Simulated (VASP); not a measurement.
The VASP input:

POSCAR:
```
CdSe
1.0
    4.3825548697      0.0000000000      0.0000000000
   -2.1912774349      3.7954038507      0.0000000000
    0.0000000000      0.0000000000      7.1556282808
Cd Se
2 2
Direct
    0.3333333333      0.6666666667      0.0046130448
    0.6666666667      0.3333333333      0.5046130448
    0.3333333333      0.6666666667      0.3803869552
    0.6666666667      0.3333333333      0.8803869552
```

INCAR.step1:
```
SYSTEM = CdSe
  PREC = Accurate
  ENCUT = 520
  EDIFF = 1E-7
  ISMEAR = 0
  SIGMA = 0.02
  LREAL = .False.
  LASPH = .True.
  NELM = 80
  ALGO = Normal
  ISIF = 2
  LWAVE = .False.
  LCHARG = .True.
  GGA = PE
  NBANDS = 26
```

KPOINTS.step1:
```
regular mesh
0
Gamma
  9 9 6
  0 0 0
```

INCAR.step2:
```
SYSTEM = CdSe
  PREC = Accurate
  ENCUT = 520
  EDIFF = 1E-7
  ISMEAR = -5
  SIGMA = 0.02
  LREAL = .False.
  LASPH = .True.
  NELM = 80
  ALGO = Normal
  ISIF = 2
  LWAVE = .False.
  LCHARG = .False.
  GGA = PE
  LORBIT = 10
  NEDOS = 2001
  ICHARG = 11
```

KPOINTS.step2:
```
regular mesh
0
Gamma
  14 14 9
  0 0 0
```

System: wurtzite CdSe, space group P6_3mc (No. 186), 4 atoms in the cell.

VASP; PBE, VASP PAW PBE potentials, release 64 (Cd, Se), no spin polarisation, no spin-orbit coupling, 9×9×6 k mesh in the self-consistent step, 520 eV cutoff.

What will the density of states look like?

There is a gap; over the k points computed it is 0.54 eV. By projected weight, the top eV of the valence band is Se p (80 %).

The density of states was taken on a 14×14×9 mesh with the tetrahedron method. Spin-orbit coupling is left out, which matters for Se. LDA, GGA and most meta-GGA functionals understate gaps. The cell was derived from a database entry in an earlier step, so it needn't be the measured one.

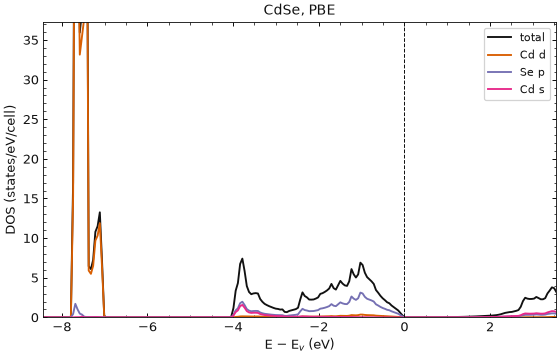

Density of states. Energies are counted from the top of the valence band. The partial curves are projected inside the PAW spheres; the rest of the total lies in parts that aren't drawn and between the spheres.

Time and hardware: the VASP run behind this (4 atoms in its input) took 2 min on one MPI rank of Intel Xeon 6975P-C (Granite Rapids). Launch command: `mpirun -np 1 vasp_std > vasp.out`. The host was shared, so the time is rough.
